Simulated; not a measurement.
# H_i in SrAl₂S₄ by LDA and PBEsol

An H interstitial, placed behind an S atom, on its antibonding side (H_i) in SrAl₂S₄ (Cccm), in a supercell of 56 atoms, run with LDA and with PBEsol, both on PBEsol geometries, the first with the zone centre alone, the second with 2 × 2 × 2 k-points. Chemical potentials are those of the pure elements in each functional. Each panel has its own valence edge at zero. The table lists the levels that lie inside the gap in both.

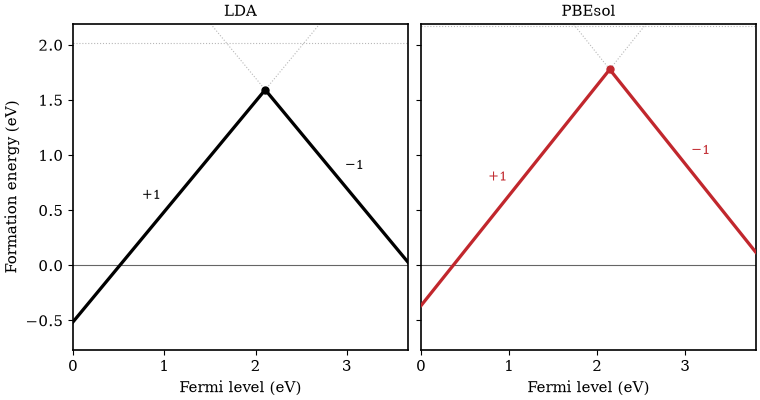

| level above the valence edge (eV) | LDA | PBEsol |
| --- | --- | --- |
| ε(+1/−1) | 2.10 | 2.14 |
| gap | 3.67 | 3.80 |

The gap opens from 3.67 eV in LDA to 3.80 eV in PBEsol. Through the gap the lowest state goes +1 → −1 in both. ε(+1/−1) moves up by 0.04 eV, counted from each one's valence edge. The k-points differ too, so differences of a tenth of an eV needn't come from the functional. Charge states from +1 to −1 were run. Only this site was run; in some charge states another one may be lower. Where a line runs below zero the crystal would take up the defect until the Fermi level has moved. Dotted lines continue the other charge states. Whether SrAl₂S₄ takes this structure at room conditions isn't tested here.

Values given without a source come from calculations.

Wall times in the study that this comes from, which may hold more runs than are used here, all on 4 threads of Arm Neoverse V2, shared host:

| run | level | formula | atoms | charge | k-mesh | cutoff | runs | wall time |
| --- | --- | --- | --- | --- | --- | --- | --- | --- |
| cell relaxation | PBEsol | SrAl2S4 | 14 | 0 | 6×6×3 | 420 eV | 1 | 31 s |
| DFPT phonons | PBEsol | SrAl2S4 | 14 | 0 | 5×5×3 | 420 eV | 1 | 6 min |
| relaxation of atoms | PBEsol | Sr8Al16HS32 | 57 | -1 to +1 | 1×1×1 | 420 eV | 2 | 54 to 78 s each |
| relaxation of atoms | PBEsol, spin-polarised | Sr8Al16HS32 | 57 | 0 | 1×1×1 | 420 eV | 1 | 1.8 min |
| relaxation of atoms and bands | PBEsol | SrAl2S4 | 28 | 0 | 1×1×2 | 420 eV | 1 | 5.1 min |
| SCF, from a saved state | PBEsol | Sr8Al16HS32 | 57 | -1 to +1 | 2×2×2 | 420 eV | 2 | 77 to 79 s each |
| SCF and fields at the nuclei, from a saved state | PBEsol, spin-polarised | Sr8Al16HS32 | 57 | 0 | 2×2×2 | 420 eV | 1 | 2.6 min |
| SCF and bands | PBEsol | SrAl2S4 | 28 | 0 | 2×2×4 | 420 eV | 1 | 9.4 min |
| place-levels (post-processing) | PBEsol | Sr8Al16HS32 | 57 | 0 | – | – | 1 | 0.17 s |
| SCF | LDA | Sr8Al16HS32 | 57 | -1 to +1 | 1×1×1 | 420 eV | 2 | 7.6 to 7.7 s each |
| SCF | LDA, spin-polarised | Sr8Al16HS32 | 57 | 0 | 1×1×1 | 420 eV | 1 | 19 s |
| SCF and bands | LDA | SrAl2S4 | 28 | 0 | 1×1×2 | 420 eV | 1 | 4.3 min |
| place-levels (post-processing) | LDA | Sr8Al16HS32 | 57 | 0 | – | – | 1 | 0.16 s |

Each time is that of one step. Some steps read the files of earlier runs, which need not all be listed here.
